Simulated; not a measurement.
# Collinear magnetic orders of K2MnF4

Aim: find out whether K2MnF4 carries moments, and which collinear order costs least.

Program: an electronic-structure code. Level of theory: PBEsol with U = 4 eV on Mn d; plane-wave spin-polarised DFT, collinear, default PAW files, self-consistent single point. Results are calculated unless marked as measured.

### 1. The structure

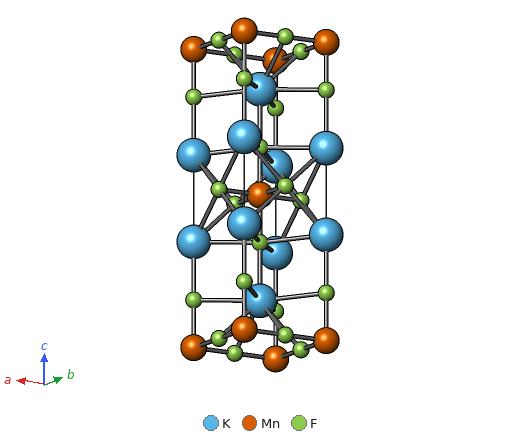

Start, viewed from a free direction; potassium blue, manganese orange, fluorine green. This picture shows the conventional cell, with its axes. Some periodic images of atoms are drawn too.

### 2. Order 1, typed as ferro +

The first start has every moment pointing the same way.

input.yaml reads:

```yaml
crystal:
  lattice:
    - [-2.0772624907, 2.0772624907, 6.6026141414]
    - [2.0772624907, -2.0772624907, 6.6026141414]
    - [2.0772624907, 2.0772624907, -6.6026141414]
  atoms:
    - { symbol: K, position: [0.35459956, 0.35459956, 0.0] }
    - { symbol: K, position: [0.64540044, 0.64540044, 0.0] }
    - { symbol: Mn, position: [0.0, 0.0, 0.0], spin: 4.5 }
    - { symbol: F, position: [0.15976346, 0.15976346, 0.0] }
    - { symbol: F, position: [0.84023654, 0.84023654, 0.0] }
    - { symbol: F, position: [0.5, 0.0, 0.5] }
    - { symbol: F, position: [0.0, 0.5, 0.5] }
magnetization:
  spin_polarized: true
kpoints:
  mp_grid: { grid: [10, 10, 10] }
hamiltonian:
  xc: pbesol
  hubbard:
    sites: [{ species: Mn, l: d, u_eff: 4.0 }]
    projectors: ortho-atomic
scf:
  occupations: { method: fermi_dirac, width: 0.02 }
checkpoint:
  write: ground.run
  compress: false
  write_wavefunctions: false
  write_every: 100000
```

The run is started by

```console
$ dft run input.yaml --threads 8 --pin off --max-ram 15360MiB --backend cpu --events-out ev --progress --plain --runs-dir out
```

Numbers of over 12 decimals in the logs are rounded to 6 here.

The program printed:

```text
basis.fft_grid_basis auto: the FFT boxes are laid along the combinations [[1, 0, 1], [0, 1, 1], [0, 0, 1]] of the cell's own vectors, 4.155, 4.155 and 7.227 Å long. The dense box has 30×30×50 points. Along the cell's own vectors, as sized, it would have 50×50×50, 2.78 times as many. Of the 16 symmetry operations that the crystal satisfies within crystal.symmetry.tolerance (time reversal apart; of a slab, those that k [...]
Engine: dft, aarch64-unknown-linux-gnu
Pseudopotentials: kind: paw
Pseudopotential: K, paw, valence charge 9, recommended cutoff 420 eV (normal), K.paw
Pseudopotential: Mn, paw, valence charge 15, recommended cutoff 420 eV (normal), Mn.paw
Pseudopotential: F, paw, valence charge 7, recommended cutoff 420 eV (normal), F.paw
Functional definition: PBEsol
  exchange = pbesol_x
  correlation = pbesol_c
Crystal: 7 atoms, lattice volume = 113.962 Å³
Basis set: ecut = 420 eV, 2195 PW (Γ), FFT grids on a1+a3, a2+a3, a3
Bands: 40, of which v1, the nominal top of the filled ones, is band 31 counted from 1 (30 counted from 0)
Symmetry: 16 space group operations
Space group: I4/mmm (ITA 139), of the structure as read, at distance tolerance 4.8e-5 Å
Magnetic group: BNS 139.531 (UNI 1191), of the structure as read, at distance tolerance 4.8e-5 Å
k-points: 102 of 1000
Non-local potential: K, projectors of the file, l = 0: 3, l = 1: 2, l = 2: 2
Non-local potential: Mn, projectors of the file, l = 0: 3, l = 1: 2, l = 2: 3, l = 3: 1
Non-local potential: F, projectors of the file, l = 0: 2, l = 1: 2, l = 2: 1
PAW form: soft (Blöchl's): semilocal exchange-correlation on the pseudo side does not see the compensation charge
PAW frozen core: K, regenerated for the run's functional, and the local potential with it (the file was generated under x = pbe(κ = 0.804, μ = 0.219515), c = pbe(β = 0.066725))
PAW frozen core: Mn, regenerated for the run's functional, and the local potential with it (the file was generated under x = pbe(κ = 0.804, μ = 0.219515), c = pbe(β = 0.066725))
PAW frozen core: F, regenerated for the run's functional, and the local potential with it (the file was generated under x = pbe(κ = 0.804, μ = 0.219515), c = pbe(β = 0.066725))
PAW one-centre angular grid: K, 110 points (default); XC on 64 Gauss nodes
PAW one-centre angular grid: Mn, 590 points (default); XC on 64 Gauss nodes
PAW one-centre angular grid: F, 110 points (default); XC on 64 Gauss nodes
Initial density: superposition of atomic densities (chi_scale 0.1, normalization cell, long waves kept (reshape's long-wave potential 0.09 eV rms))
Starting moments: Σ|m| = 4.5 μB on 1 of 7 sites
Initial wavefunctions: pseudopotential atomic-orbital guess
Functional: x = pbesol(κ = 0.804, μ = 0.123457), c = pbesol(β = 0.046)
SCF iter   1: F=—  HF=-10126.571370 eV  |F-HF|=—  |Δ(HF+E_count)|=         —  Δρ=3.36e-1 (↑1.52e-1 ↓3.36e-1)  dr2=2.53e2  dr2_m=1.33e1  M=1.885 μB ∫|m|=1.888 μB  β_m=0.30  ethr=3.10e-3  ⟨swp⟩=8.5  Hψ=36799  notcnv=0  defer=1
preconditioner: auto → Kerker (q_TF=auto, 2.458 Å⁻¹)  [metal: Δε(μ)=0.002 eV  Ē_g=13.414 eV  σ=0.020 eV  W_gap=0.02  n_scr=32 (ndim 8)  ℏωp=24.3 eV  f_vac=0.047  D(μ)=17.43/eV (n_scr^D=286)]
spin=Collinear: Kerker preconditioning applied to the charge; magnetization (m = ρ↑ − ρ↓) channel mixes plain (no charge-response kernel on spin).
SCF iter   2: F=—  HF=-10109.437937 eV  |F-HF|=—  |Δ(HF+E_count)|=    1.71e1  Δρ=7.60e-2 (↑4.24e-2 ↓7.60e-2)  dr2=6.47e0  dr2_m=1.61e0  M=4.980 μB ∫|m|=4.980 μB  β_m=1.00  ethr=3.10e-3  ⟨swp⟩=5.7  Hψ=28154  notcnv=0  defer=565
SCF iter   3: F=—  HF=-10108.350798 eV  |F-HF|=—  |Δ(HF+E_count)|=    1.09e0  Δρ=3.01e-2 (↑2.28e-2 ↓3.01e-2)  dr2=2.58e0  dr2_m=4.83e-2  M=5.000 μB ∫|m|=5.004 μB  β_m=1.00  ethr=3.10e-3  ⟨swp⟩=3.3  Hψ=18470  notcnv=0  defer=664
SCF iter   4: F=—  HF=-10108.553637 eV  |F-HF|=—  |Δ(HF+E_count)|=   2.03e-1  Δρ=2.14e-2 (↑2.14e-2 ↓9.84e-3)  dr2=7.97e-1  dr2_m=8.91e-2  M=5.000 μB ∫|m|=5.004 μB  β_m=0.30  ethr=3.10e-3  ⟨swp⟩=3.9  Hψ=19429  notcnv=0  defer=644
Mixer restart at iter 4: flushing history
spin-set hold released at iteration 4 (site moments contracting): the magnetisation degrees of freedom join the quasi-Newton model from the next iteration; the mixer history was flushed
SCF iter   5: F=—  HF=-10108.607420 eV  |F-HF|=—  |Δ(HF+E_count)|=   5.38e-2  Δρ=1.05e-2 (↑1.05e-2 ↓5.84e-3)  dr2=3.47e-1  dr2_m=2.75e-2  M=5.000 μB ∫|m|=5.005 μB  β_m=0.51  ethr=1.31e-3  ⟨swp⟩=2.7  Hψ=15072  notcnv=0  defer=615
SCF iter   6: F=—  HF=-10108.795809 eV  |F-HF|=—  |Δ(HF+E_count)|=   1.88e-1  Δρ=3.59e-3 (↑3.31e-3 ↓3.59e-3)  dr2=1.34e-1  dr2_m=1.19e-3  M=5.000 μB ∫|m|=5.005 μB  β_m=0.68  ethr=5.68e-4  ⟨swp⟩=3.6  Hψ=16680  notcnv=0  defer=616
SCF iter   7: F=—  HF=-10108.789627 eV  |F-HF|=—  |Δ(HF+E_count)|=   6.18e-3  Δρ=1.69e-3 (↑1.69e-3 ↓1.69e-3)  dr2=3.91e-2  dr2_m=8.13e-5  M=5.000 μB ∫|m|=5.005 μB  β_m=0.84  ethr=2.19e-4  ⟨swp⟩=4.0  Hψ=13625  notcnv=0  defer=601
SCF iter   8: F=—  HF=-10108.783787 eV  |F-HF|=—  |Δ(HF+E_count)|=   5.84e-3  Δρ=1.34e-3 (↑1.34e-3 ↓1.16e-3)  dr2=9.81e-3  dr2_m=2.95e-4  M=5.000 μB ∫|m|=5.005 μB  β_m=0.77  ethr=6.40e-5  ⟨swp⟩=4.1  Hψ=15638  notcnv=0  defer=598
SCF iter   9: F=—  HF=-10108.780632 eV  |F-HF|=—  |Δ(HF+E_count)|=   3.15e-3  Δρ=3.69e-4 (↑3.69e-4 ↓3.65e-4)  dr2=2.60e-3  dr2_m=3.09e-5  M=5.000 μB ∫|m|=5.005 μB  β_m=0.88  ethr=1.61e-5  ⟨swp⟩=3.6  Hψ=13935  notcnv=0  defer=585
[...]
SCF iter  11: F=—  HF=-10108.780216 eV  |F-HF|=—  |Δ(HF+E_count)|=   1.10e-4  Δρ=2.90e-4 (↑2.90e-4 ↓2.78e-4)  dr2=3.64e-4  dr2_m=2.64e-6  M=5.000 μB ∫|m|=5.005 μB  β_m=0.85  ethr=1.44e-6  ⟨swp⟩=2.2  Hψ=13814  notcnv=0  defer=585
SCF iter  12: F=—  HF=-10108.780275 eV  |F-HF|=—  |Δ(HF+E_count)|=   5.98e-5  Δρ=9.16e-5 (↑9.16e-5 ↓8.87e-5)  dr2=4.13e-5  dr2_m=9.89e-7  M=5.000 μB ∫|m|=5.005 μB  β_m=0.91  ethr=5.96e-7  ⟨swp⟩=2.1  Hψ=12794  notcnv=0  defer=585
SCF iter  13: F=—  HF=-10108.780346 eV  |F-HF|=—  |Δ(HF+E_count)|=   7.01e-5  Δρ=2.38e-5 (↑2.26e-5 ↓2.38e-5)  dr2=4.08e-6  dr2_m=1.03e-8  M=5.000 μB ∫|m|=5.005 μB  β_m=0.96  ethr=6.77e-8  ⟨swp⟩=2.0  Hψ=13497  notcnv=0  defer=585
SCF iter  14: F=—  HF=-10108.780357 eV  |F-HF|=—  |Δ(HF+E_count)|=   1.12e-5  Δρ=1.18e-5 (↑1.18e-5 ↓5.83e-6)  dr2=2.00e-7  dr2_m=1.75e-8  M=5.000 μB ∫|m|=5.005 μB  β_m=0.98  ethr=6.70e-9  ⟨swp⟩=2.0  Hψ=12204  notcnv=0  defer=585
iter 15 met the thresholds in force, and the SCF goes on: an eigenvalue changes by 1.16 meV, over its tolerance of 0.50 meV (output.eigenvalues, Limitations)
SCF iter  15: F=-10108.780357 eV  HF=-10108.780357 eV  |F-HF|=3.04e-8  |Δ(HF+E_count)|=   1.65e-7  Δρ=5.88e-6 (↑5.88e-6 ↓3.04e-6)  dr2=4.94e-8  dr2_m=5.81e-9  M=5.000 μB ∫|m|=5.005 μB  β_m=0.88  ethr=1.64e-10  ⟨swp⟩=11.6  Hψ=34005  notcnv=0
iter 16 met the thresholds in force, and the SCF goes on: an eigenvalue changes by 0.15 meV, over its tolerance of 0.06 meV (output.eigenvalues, Limitations)
SCF iter  16: F=-10108.780357 eV  HF=-10108.780357 eV  |F-HF|=1.79e-8  |Δ(HF+E_count)|=   1.60e-8  Δρ=1.67e-6 (↑1.67e-6 ↓1.06e-6)  dr2=7.21e-9  dr2_m=2.61e-10  M=5.000 μB ∫|m|=5.005 μB  β_m=1.00  ethr=8.10e-11  ⟨swp⟩=1.0  Hψ=22738  notcnv=0
Mixer restart at iter 16: flushing history
SCF iter  17: F=-10108.780357 eV  HF=-10108.780357 eV  |F-HF|=7.06e-9  |Δ(HF+E_count)|=   2.45e-8  Δρ=1.91e-6 (↑1.91e-6 ↓1.05e-6)  dr2=6.85e-9  dr2_m=3.56e-10  M=5.000 μB ∫|m|=5.005 μB  ethr=1.18e-11  ⟨swp⟩=1.0  Hψ=22773  notcnv=0
SCF 1 converged in 17 iterations: F = -10108.780357 eV  dr2 = 6.85e-9
  greatest PAW one-centre occupation: 1.005 electrons in one spin orbital (limit 2), on the Mn atom at site 2 (counted from 0), in its partial waves of l = 1
SCF converged after 17 iterations
an eigenvalue changed by more than its tolerance at an iteration that met the thresholds in force, so the SCF went on 2 times, its first undamped step at iteration 16: the last check found none over its tolerance
Magnetization: 5.0000 μB (33.0000 up, 28.0000 down)
Absolute magnetization: 5.0051 μB (∫|ρ↑−ρ↓|, with the PAW one-centre terms)
Spin contamination: 0.0042 ħ² per cell (⟨S²⟩ above its minimum at these occupations)
Per-site moments (μB) at R_I (Å): [(0.0010134, 1.061303), (0.0010134, 1.061303), (4.179738, 0.856871), (0.029288, 0.870257), (0.029288, 0.870257), (0.054612, 0.856871), (0.054612, 0.856871)]
Free energy (F): -10108.780357 eV
Harris-Foulkes:  -10108.780357 eV  (|F-HF|=7.06e-9)
Internal energy: -10108.780357 eV  (E = F + TS)
E sigma→0 (E₀):  -10108.780357 eV
Fermi energy:    6.679292 eV
--- Per-component energies (eV) ---
  E_band       = -678.721318
  E_kinetic    = 1632.043975
  E_local      = -6788.726976  (includes V_loc(G=0)·N_el)
  E_nonlocal   = 580.423173
  E_hartree    = 2707.296392
  E_xc         = -692.254081
  E_vxc        = -875.208311  (∫ρ·V_xc dr)
  E_hubbard    = 0.502095  (on-site DFT+U / exact-exchange correction)
  E_vhub       = -9.482453  (the Hubbard potential's part of the band-sum identity)
  E_paw        = -3577.225566  (= ΣΔE_a)
  E_vpaw       = -632.367836  (= ΣTr[D̂ρ^β])
  E_aug_tail   = 0.008076  (compensation charges beyond the density's cutoff)
  E_ewald      = -3971.402635
  E_core_change = 0.555191  (= ΣΔE_core)
  E_smearing   = -0.000000  (= −TS)
  E_closure    = 0.000000  (closes the sum)
  Σ components = -10108.780357   (vs F -10108.780357, Δ=0.00e0)
Occupation matrices written to <dir>
```

Wall time 14 s (8 threads of Arm Neoverse V2, shared host); peak memory 1.1 GiB; 1.7 min of CPU time.

The column dr2 measures how far the density is from self-consistency, as an energy; F and HF (Harris–Foulkes) agree once it is small.

Site moment by atom:

| atom | site moment (μB) |
| --- | --- |
| K1 | 0.00 |
| K2 | 0.00 |
| Mn3 | 4.18 |
| F4 | 0.03 |
| F5 | 0.03 |
| F6 | 0.05 |
| F7 | 0.05 |

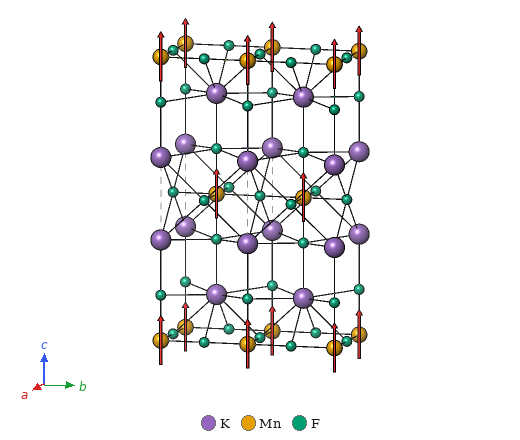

Site moment as arrows, the longest 4.18 μB. Up and down stand for the sign. Arrows give size and sign along the axis of quantisation, drawn up and down the page. 1×2×1 conventional cells are drawn. Some periodic images of atoms are drawn too.

The run ends ferromagnetic, with moments up to 4.18 μB.

### 3. Run 2 (antiferro q=(0,0,1/2) +−)

Wavevectors q are in fractions of the reciprocal vectors of the first cell as typed.

Now an order with opposed moments, at the same cutoff and smearing.

To compare like with like, the orbital state of the lowest run so far is carried over.

This order needs a doubled cell of 14 atoms.

input.yaml reads:

```yaml
crystal:
  lattice:
    - [-2.0772624907, 2.0772624907, 6.6026141414]
    - [2.0772624907, -2.0772624907, 6.6026141414]
    - [4.1545249814, 4.1545249814, -13.2052282828]
  atoms:
    - { symbol: K, position: [0.35459956, 0.35459956, 0.0] }
    - { symbol: K, position: [0.35459956, 0.35459956, 0.5] }
    - { symbol: K, position: [0.64540044, 0.64540044, 0.0] }
    - { symbol: K, position: [0.64540044, 0.64540044, 0.5] }
    - { symbol: Mn, position: [0.0, 0.0, 0.0], spin: 4.5 }
    - { symbol: Mn, position: [0.0, 0.0, 0.5], spin: -4.5 }
    - { symbol: F, position: [0.15976346, 0.15976346, 0.0] }
    - { symbol: F, position: [0.15976346, 0.15976346, 0.5] }
    - { symbol: F, position: [0.84023654, 0.84023654, 0.0] }
    - { symbol: F, position: [0.84023654, 0.84023654, 0.5] }
    - { symbol: F, position: [0.5, 0.0, 0.25] }
    - { symbol: F, position: [0.5, 0.0, 0.75] }
    - { symbol: F, position: [0.0, 0.5, 0.25] }
    - { symbol: F, position: [0.0, 0.5, 0.75] }
magnetization:
  spin_polarized: true
kpoints:
  mp_grid: { grid: [10, 10, 5] }
hamiltonian:
  xc: pbesol
  hubbard:
    occupation_matrices:
      a2_more:
        matrix:
          - [0.9961, 0.0, 0.0, 0.0, 0.0]
          - [0.0, 0.998, 0.0, 0.0, 0.0]
          - [0.0, 0.0, 0.998, 0.0, 0.0]
          - [0.0, 0.0, 0.0, 0.9952, 0.0]
          - [0.0, 0.0, 0.0, 0.0, 0.998]
      a2_less:
        matrix:
          - [0.0866, 0.0, 0.0, 0.0, 0.0]
          - [0.0, 0.0297, 0.0, 0.0, 0.0]
          - [0.0, 0.0, 0.0297, 0.0, 0.0]
          - [0.0, 0.0, 0.0, 0.0809, 0.0]
          - [0.0, 0.0, 0.0, 0.0, 0.0285]
    sites:
      - { site: 4, l: d, u_eff: 4.0, starting_ns: [{ spin: up, occupation_matrix: a2_more }, { spin: down, occupation_matrix: a2_less }] }
      - { site: 5, l: d, u_eff: 4.0, starting_ns: [{ spin: up, occupation_matrix: a2_less }, { spin: down, occupation_matrix: a2_more }] }
    projectors: ortho-atomic
scf:
  occupations: { method: fermi_dirac, width: 0.02 }
  lower_state_search: "off"
checkpoint:
  write: ground.run
  compress: false
  write_wavefunctions: false
  write_every: 100000
```

The program printed:

```text
[...]
Crystal: 14 atoms, lattice volume = 227.923 Å³
Basis set: ecut = 420 eV, 4417 PW (Γ), FFT grids on a1+a2+a3, a2, −a1+a2
Bands: 80, of which v1, the nominal top of the filled ones, is band 61 counted from 1 (60 counted from 0)
Symmetry: 8 space group operations
[...]
k-points: 93 of 500
[...]
Starting moments: Σ|m| = 9 μB on 2 of 14 sites
Starting magnetic order: antiferromagnet; a translation exchanges its spin sublattices: spin-degenerate at every k-point
[...]
SCF iter   1: F=—  HF=-20253.448976 eV  |F-HF|=—  |Δ(HF+E_count)|=         —  Δρ=2.55e-1 (↑2.55e-1 ↓2.55e-1)  dr2=4.92e2  dr2_m=2.37e1  M=0.000 μB ∫|m|=2.994 μB  β_m=0.30  ethr=3.10e-3  ⟨swp⟩=6.4  Hψ=29267  notcnv=0  defer=452
[...]
SCF iter   2: F=—  HF=-20219.942449 eV  |F-HF|=—  |Δ(HF+E_count)|=    3.35e1  Δρ=6.00e-2 (↑6.00e-2 ↓6.00e-2)  dr2=1.18e1  dr2_m=3.22e0  M=0.000 μB ∫|m|=9.632 μB  β_m=1.00  ethr=3.10e-3  ⟨swp⟩=11.5  Hψ=38151  notcnv=0  defer=974
[...]
spin=Collinear: Resta preconditioning applied to the charge; magnetization (m = ρ↑ − ρ↓) channel mixes plain (no charge-response kernel on spin).
SCF iter   3: F=—  HF=-20217.005051 eV  |F-HF|=—  |Δ(HF+E_count)|=    2.94e0  Δρ=2.52e-2 (↑2.52e-2 ↓2.52e-2)  dr2=4.45e0  dr2_m=5.93e-2  M=0.000 μB ∫|m|=9.731 μB  β_m=1.00  ethr=3.10e-3  ⟨swp⟩=5.0  Hψ=16522  notcnv=0  defer=1033
[...]
SCF iter  14: F=-20217.605314 eV  HF=-20217.605314 eV  |F-HF|=1.16e-10  |Δ(HF+E_count)|=   1.80e-8  Δρ=2.71e-7 (↑2.71e-7 ↓2.71e-7)  dr2=3.79e-10  dr2_m=2.94e-11  M=0.000 μB ∫|m|=9.752 μB  ethr=7.12e-12  ⟨swp⟩=1.0  Hψ=18166  notcnv=0
SCF 1 converged in 14 iterations: F = -20217.605314 eV  dr2 = 3.79e-10
[...]
SCF converged after 14 iterations
[...]
Magnetization: 0.0000 μB (61.0000 up, 61.0000 down)
Absolute magnetization: 9.7551 μB (∫|ρ↑−ρ↓|, with the PAW one-centre terms)
[...]
Per-site moments (μB) at R_I (Å): [(0.000559393, 1.061303), (-0.000559393, 1.061303), (0.000559393, 1.061303), (-0.000559393, 1.061303), (4.163680, 0.856871), (-4.163680, 0.856871), (0.027679, 0.870257), (-0.027679, 0.870257), (0.027679, 0.870257), (-0.027679, 0.870257), (2.6178749983504078e-17, 0.856871), (-3.216263132304385e-17, 0.856871), (-4.650775837145155e-18, 0.856871), (-1.953571612599727e-18, 0.856871)]
Free energy (F): -20217.605314 eV
[...]
Internal energy: -20217.605314 eV  (E = F + TS)
E sigma→0 (E₀):  -20217.605314 eV
Fermi energy:    6.294823 eV
[...]
--- Specified on-site occupations, and those of the state reported ---
  electrons in the specified blocks: 10.4814 specified, 10.5051 found
  site 4 (l=d) ↓: largest change of an orbital's occupation 0.0073; electrons 0.2554 specified, 0.2668 found; spectral distance 0.0078
  site 5 (l=d) ↑: largest change of an orbital's occupation 0.0073; electrons 0.2554 specified, 0.2668 found; spectral distance 0.0078
[...]
Occupation matrices written to <dir>
```

Elapsed: 23 s, on 8 threads; peak memory 2.8 GiB; 3 min of CPU time.

Site moment by atom:

| atom | site moment (μB) |
| --- | --- |
| K1 | 0.00 |
| K2 | 0.00 |
| K3 | 0.00 |
| K4 | 0.00 |
| Mn5 | 4.16 |
| Mn6 | -4.16 |
| F7 | 0.03 |
| F8 | -0.03 |
| F9 | 0.03 |
| F10 | -0.03 |
| F11 | 0.00 |
| F12 | 0.00 |
| F13 | 0.00 |
| F14 | 0.00 |

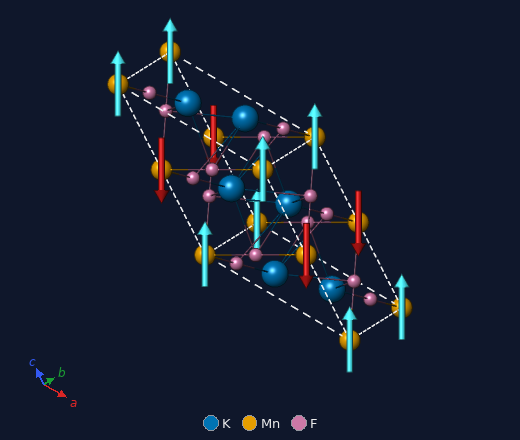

Site moment as arrows, the longest 4.16 μB. Up and down stand for the sign. Arrows give size and sign along the axis of quantisation, drawn up and down the page. The two directions have two colours. Some periodic images of atoms are drawn too.

The run ends antiferromagnetic, with moments up to 4.16 μB, 3.19 meV an atom below the first run in free energy.

[end of part 1 of 2]

[Logs and program files are shortened in this print: banners, set-up blocks, solver, clock and traceback lines can be left out without a mark of their own.]

[Logs are printed without paths, hosts, clocks, repeated set-up lines and the standing remarks that a program may print on its own settings, such as how far it seeks lower states.]

[Hosts, paths, dates, database ids (printed as entryN), source tags and the programs' standing remarks are cut or masked in the printed files.]

[Where a cell is said to come from a database of computed structures, the database is the Materials Project.]
